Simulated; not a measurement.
**C3H8B radical: one molecule under many settings**

How do the results and run time of C3H8B radical respond when the settings are drawn wide?

Computed with an electronic-structure code, Gaussian basis. Level: the settings change from run to run.

## Step 1: The molecule

The structure was relaxed beforehand with PBE0-D4 in a triple-zeta def2 set.

SMILES `C[B]CC`, 12 atoms, charge 0, spin multiplicity 2.

Atoms are counted from 1 here; the program's logs count them from 0.

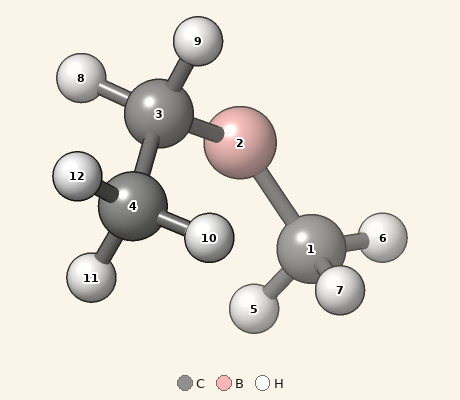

The structure; carbon grey, boron pink, hydrogen white; atoms are numbered from 1 in the order of the file.

As a file:

```
atom    x (Å)    y (Å)    z (Å)
  C1   0.1650   1.7601   0.5809
  B2  -0.9411   0.7919   0.1069
  C3  -0.8618  -0.7049  -0.2859
  C4   0.5271  -1.3410  -0.3726
  H5   0.6371   2.1321  -0.3426
  H6  -0.1877   2.6383   1.1236
  H7   0.9636   1.2720   1.1543
  H8  -1.4245  -0.8662  -1.2140
  H9  -1.4729  -1.2247   0.4698
 H10   1.0664  -1.2499   0.5733
 H11   1.1357  -0.8582  -1.1412
 H12   0.4702  -2.4046  -0.6186
```

## Step 2: SPW92/cc-pVTZ

File in.yaml:

```yaml
crystal:
  periodic: [false, false, false]
  atoms:
    - {symbol: C, position_ang: [0.165040, 1.760091, 0.580947]}
    - {symbol: B, position_ang: [-0.941081, 0.791901, 0.106881]}
    - {symbol: C, position_ang: [-0.861770, -0.704935, -0.285948]}
    - {symbol: C, position_ang: [0.527060, -1.341008, -0.372633]}
    - {symbol: H, position_ang: [0.637117, 2.132058, -0.342570]}
    - {symbol: H, position_ang: [-0.187746, 2.638261, 1.123639]}
    - {symbol: H, position_ang: [0.963575, 1.272033, 1.154280]}
    - {symbol: H, position_ang: [-1.424536, -0.866182, -1.214005]}
    - {symbol: H, position_ang: [-1.472934, -1.224713, 0.469804]}
    - {symbol: H, position_ang: [1.066358, -1.249910, 0.573283]}
    - {symbol: H, position_ang: [1.135703, -0.858239, -1.141226]}
    - {symbol: H, position_ang: [0.470217, -2.404557, -0.618554]}
basis:
  gaussian: {orbitals: cc-pVTZ}
magnetization: {spin_polarized: true, initial_magnetization: 1}
hamiltonian: {xc: {name: SPW92}}
```

Run with:

```sh
dft run in.yaml --threads 2 --pin off --events-out ev --progress --plain --max-ram 32768MiB --backend cpu
```

Output:

```text
Functional definition: SPW92
  name "SPW92"
  cite "Dirac, Proc. Camb. Phil. Soc. 26, 376 (1930) doi:10.1017/S0305004100016108"
  cite "Slater, Phys. Rev. 81, 385 (1951) doi:10.1103/PhysRev.81.385"
  cite "Perdew & Wang, Phys. Rev. B 45, 13244 (1992) doi:10.1103/PhysRevB.45.13244"
  exchange = slater_x
  correlation = pw_c
1184 factors; their error is unknown
mean field evaluation 1: about -3859.2707 eV, gradient 6.4e1 eV
mean field evaluation 2: about -3825.3648 eV, gradient 9.7e1 eV
mean field evaluation 4: about -3877.8464 eV, gradient 8.1e0 eV
mean field evaluation 8: about -3878.1600 eV, gradient 3.0e-1 eV
mean field evaluation 16: about -3878.1342 eV, gradient 4.5e-3 eV
mean field -3878.13418020 eV, -142.5188024287 hartree, gradient 1.7e-5 eV, S^2 0.751598; 0 other end points of the search recorded, 0 dependent functions left out
reference -3878.13421894 eV, -142.5188038524 hartree; 16, 15 occupied and 216, 217 virtual orbitals, 1184 factors
Total energy: -3878.13421894 eV, -142.5188038524 hartree
```

Wall time 3.7 s (2 threads, shared host).

⟨S²⟩ 0.752.

## Step 3: B3LYP/aug-pcseg-2

Set apart from the defaults: high accuracy.

Changes to in.yaml since step 2:

```diff
@@ -16,4 +16,6 @@
 basis:
-  gaussian: {orbitals: cc-pVTZ}
+  gaussian: {orbitals: aug-pcseg-2}
 magnetization: {spin_polarized: true, initial_magnetization: 1}
-hamiltonian: {xc: {name: SPW92}}
+hamiltonian: {xc: {name: B3LYP}}
+accuracy: high
+output: {forces: true}
```

Run with:

```sh
dft run in.yaml --threads 2 --pin off --events-out ev --progress --plain --max-ram 32768MiB --backend cuda --devices 0, --max-vram 18GiB
```

Output, shortened:

```text
Functional definition: B3LYP
  name "B3LYP"
  cite "Stephens, Devlin, Chabalowski & Frisch, J. Phys. Chem. 98, 11623 (1994) doi:10.1021/j100096a001"
  cite "Becke, Phys. Rev. A 38, 3098 (1988) doi:10.1103/PhysRevA.38.3098"
  cite "Lee, Yang & Parr, Phys. Rev. B 37, 785 (1988) doi:10.1103/PhysRevB.37.785"
  cite "Vosko, Wilk & Nusair, Can. J. Phys. 58, 1200 (1980) doi:10.1139/p80-159"
[...]
5412 factors; integrals over basis functions are off by at most 3.4e-9 eV
[...]
mean field -3917.86841136 eV, -143.9790084908 hartree, gradient 4.4e-8 eV, S^2 0.751701; 0 other end points of the search recorded, 0 dependent functions left out
[...]
reference -3917.86846491 eV, -143.9790104590 hartree; 16, 15 occupied and 352, 353 virtual orbitals, 5412 factors
Total energy: -3917.86846491 eV, -143.9790104590 hartree
[...]
Atom 2 at    -0.861770    -0.704935    -0.285948 Å, force    -0.300794     0.045529     0.005032 eV/Å
Atom 3 at     0.527060    -1.341008    -0.372633 Å, force     0.254209    -0.130666    -0.022510 eV/Å
Atom 4 at     0.637117     2.132058    -0.342570 Å, force    -0.008968     0.004633     0.047289 eV/Å
Atom 5 at    -0.187746     2.638261     1.123639 Å, force     0.035261    -0.039924    -0.018196 eV/Å
Atom 6 at     0.963575     1.272033     1.154280 Å, force    -0.035497     0.035219    -0.005687 eV/Å
Atom 7 at    -1.424536    -0.866182    -1.214005 Å, force     0.033534    -0.007406     0.039894 eV/Å
Atom 8 at    -1.472934    -1.224713     0.469804 Å, force     0.030201     0.005152    -0.039367 eV/Å
Atom 9 at     1.066358    -1.249910     0.573283 Å, force    -0.021169    -0.018704    -0.059339 eV/Å
Atom 10 at     1.135703    -0.858239    -1.141226 Å, force    -0.022576    -0.040964     0.039218 eV/Å
Atom 11 at     0.470217    -2.404557    -0.618554 Å, force     0.010547     0.051439     0.010852 eV/Å
Dipole moment:     0.189761    -0.098785     0.003164 e Å
```

Wall time 17 s (1 × H100 (card shared with other runs) with 2 threads, shared host); peak host memory 1.5 GiB.

Largest force 0.304 eV/Å, dipole 1.03 D, ⟨S²⟩ 0.752.

## Step 4: rPW86-PBE/def2-mTZVP

Set apart from the defaults: density fitting with cc-pVTZ-jkfit.

Changes to in.yaml since step 3:

```diff
@@ -16,6 +16,4 @@
 basis:
-  gaussian: {orbitals: aug-pcseg-2}
+  gaussian: {orbitals: def2-mTZVP, fitting: {mean_field: cc-pVTZ-jkfit}}
 magnetization: {spin_polarized: true, initial_magnetization: 1}
-hamiltonian: {xc: {name: B3LYP}}
-accuracy: high
-output: {forces: true}
+hamiltonian: {xc: {name: rPW86-PBE}}
```

Run with:

```sh
dft run in.yaml --threads 2 --pin off --events-out ev --progress --plain --max-ram 32768MiB --backend cpu
```

Output:

```text
Functional definition: rPW86-PBE
  name "rPW86-PBE"
  cite "Murray, Lee & Langreth, J. Chem. Theory Comput. 5, 2754 (2009) doi:10.1021/ct900365q"
  cite "Perdew, Burke & Ernzerhof, Phys. Rev. Lett. 77, 3865 (1996) doi:10.1103/PhysRevLett.77.3865"
  parent pbe
  exchange = rpw86_x
  correlation = pbe_c
556 factors; integrals over basis functions are off by at most 2.8e-1 eV
mean field evaluation 1: about -3907.1534 eV, gradient 6.5e1 eV
mean field evaluation 2: about -3875.0995 eV, gradient 9.5e1 eV
mean field evaluation 4: about -3926.2321 eV, gradient 7.7e0 eV
mean field evaluation 8: about -3926.5117 eV, gradient 2.2e-1 eV
mean field evaluation 16: about -3926.5120 eV, gradient 4.8e-5 eV
mean field -3926.51198524 eV, -144.2966539723 hartree, gradient 4.8e-5 eV, S^2 0.751594; 0 other end points of the search recorded, 0 dependent functions left out
reference -3926.51210439 eV, -144.2966583510 hartree; 16, 15 occupied and 84, 85 virtual orbitals, 556 factors
Total energy: -3926.51210439 eV, -144.2966583510 hartree
```

Wall time 4.9 s (2 threads, shared host).

⟨S²⟩ 0.752.

## Step 5: B3LYP/def2-TZVPP

This run has restricted open-shell orbitals, a point charge of 0.50 e beside it.

Changes to in.yaml since step 4:

```diff
@@ -16,4 +16,4 @@
 basis:
-  gaussian: {orbitals: def2-mTZVP, fitting: {mean_field: cc-pVTZ-jkfit}}
-magnetization: {spin_polarized: true, initial_magnetization: 1}
-hamiltonian: {xc: {name: rPW86-PBE}}
+  gaussian: {orbitals: def2-TZVPP, point_charges: [{charge: 0.50, position_ang: [4.003, 0.349, -0.740]}]}
+magnetization: {spin_polarized: false, initial_magnetization: 1}
+hamiltonian: {xc: {name: B3LYP}}
```

The command is unchanged.

Output, shortened:

```text
Functional definition: B3LYP
  name "B3LYP"
  cite "Stephens, Devlin, Chabalowski & Frisch, J. Phys. Chem. 98, 11623 (1994) doi:10.1021/j100096a001"
  cite "Becke, Phys. Rev. A 38, 3098 (1988) doi:10.1103/PhysRevA.38.3098"
  cite "Lee, Yang & Parr, Phys. Rev. B 37, 785 (1988) doi:10.1103/PhysRevB.37.785"
  cite "Vosko, Wilk & Nusair, Can. J. Phys. 58, 1200 (1980) doi:10.1139/p80-159"
[...]
1181 factors; their error is unknown
[...]
mean field -3917.82516211 eV, -143.9774191104 hartree, gradient 4.5e-5 eV, S^2 0.750000; 0 other end points of the search recorded, 0 dependent functions left out
reference -3917.82544702 eV, -143.9774295804 hartree; 16, 15 occupied and 220, 221 virtual orbitals, 1181 factors
Total energy: -3917.82544702 eV, -143.9774295804 hartree
```

Run time: 7.5 s. Hardware: 2 threads, shared host.

## Step 6: B2PLYP/STO-3G

Set apart from the defaults: high accuracy.

Changes to in.yaml since step 5:

```diff
@@ -16,4 +16,5 @@
 basis:
-  gaussian: {orbitals: def2-TZVPP, point_charges: [{charge: 0.50, position_ang: [4.003, 0.349, -0.740]}]}
-magnetization: {spin_polarized: false, initial_magnetization: 1}
-hamiltonian: {xc: {name: B3LYP}}
+  gaussian: {orbitals: STO-3G}
+magnetization: {spin_polarized: true, initial_magnetization: 1}
+hamiltonian: {xc: {name: B2PLYP}}
+accuracy: high
```

Launched as before.

Output, shortened:

```text
Functional definition: B2PLYP
  name "B2PLYP"
  cite "Grimme, J. Chem. Phys. 124, 034108 (2006) doi:10.1063/1.2148954"
  cite "Becke, Phys. Rev. A 38, 3098 (1988) doi:10.1103/PhysRevA.38.3098"
  cite "Lee, Yang & Parr, Phys. Rev. B 37, 785 (1988) doi:10.1103/PhysRevB.37.785"
[...]
584 factors; integrals over basis functions are off by at most 3.8e-9 eV
[...]
mean field -3859.52291462 eV, -141.8348510336 hartree, gradient 1.7e-8 eV, S^2 0.751204; 0 other end points of the search recorded, 0 dependent functions left out
4 core orbitals not correlated: weight in the atoms' cores, before any rotation towards them, 1.000 or more for the frozen orbitals, at most 0.000 for the correlated occupied ones
reference -3859.52293738 eV, -141.8348518702 hartree; 12, 11 occupied and 12, 13 virtual orbitals, 584 factors
second order -5.99317819 eV of doubles, -0.00000000 eV of singles
Total energy: -3861.14109549 eV, -141.8943180840 hartree
```

Wall time 2.8 s (2 threads, shared host).

⟨S²⟩ 0.751.

## Step 7: BLYP/pcseg-2

Set apart from the defaults: atoms shaken by 0.15 Å.

File in.yaml:

```yaml
crystal:
  periodic: [false, false, false]
  atoms:
    - {symbol: C, position_ang: [0.137462, 1.750926, 0.599980]}
    - {symbol: B, position_ang: [-0.803045, 0.694004, 0.047884]}
    - {symbol: C, position_ang: [-0.782419, -1.012463, -0.208057]}
    - {symbol: C, position_ang: [0.543527, -1.200871, -0.315468]}
    - {symbol: H, position_ang: [0.650077, 2.017699, -0.447662]}
    - {symbol: H, position_ang: [-0.586263, 2.701291, 1.250218]}
    - {symbol: H, position_ang: [0.855045, 1.299172, 1.114831]}
    - {symbol: H, position_ang: [-1.452447, -0.807374, -1.283814]}
    - {symbol: H, position_ang: [-1.469418, -1.028638, 0.363264]}
    - {symbol: H, position_ang: [1.105406, -1.214272, 0.483148]}
    - {symbol: H, position_ang: [0.960014, -0.864271, -0.883310]}
    - {symbol: H, position_ang: [0.187848, -1.980941, -0.569692]}
basis:
  gaussian: {orbitals: pcseg-2}
magnetization: {spin_polarized: true, initial_magnetization: 1}
hamiltonian: {xc: {name: BLYP}}
```

Launched as before.

Output:

```text
Functional definition: BLYP
  name "BLYP"
  cite "Becke, Phys. Rev. A 38, 3098 (1988) doi:10.1103/PhysRevA.38.3098"
  cite "Lee, Yang & Parr, Phys. Rev. B 37, 785 (1988) doi:10.1103/PhysRevB.37.785"
  parameter beta = 0.0042
  parameter a = 0.04918
  parameter b = 0.132
  parameter c = 0.2533
  parameter d = 0.349
  exchange = b88_x(beta = beta)
  correlation = lyp_c(a = a, b = b, c = c, d = d)
1074 factors; their error is unknown
mean field evaluation 1: about -3875.8914 eV, gradient 7.9e1 eV
mean field evaluation 2: about -3794.0728 eV, gradient 1.3e2 eV
mean field evaluation 4: about -3901.9479 eV, gradient 2.2e1 eV
mean field evaluation 8: about -3904.3867 eV, gradient 1.1e-1 eV
mean field evaluation 16: about -3904.3223 eV, gradient 7.5e-3 eV
mean field evaluation 32: about -3903.4570 eV, gradient 6.4e0 eV
mean field -3904.32228213 eV, -143.4811974237 hartree, gradient 2.1e-5 eV, S^2 0.752046; 3 other end points of the search recorded, 0 dependent functions left out
reference -3904.32268018 eV, -143.4812120518 hartree; 16, 15 occupied and 216, 217 virtual orbitals, 1074 factors
Total energy: -3904.32268018 eV, -143.4812120518 hartree
```

Wall time 10 s (2 threads, shared host).

⟨S²⟩ 0.752.

[end of part 1 of 2]

Hardware used for the timed runs behind this: 2 threads (processor not recorded), plus one NVIDIA H100 GPU for one of the runs. Some GPUs were shared, and the program was a development build.
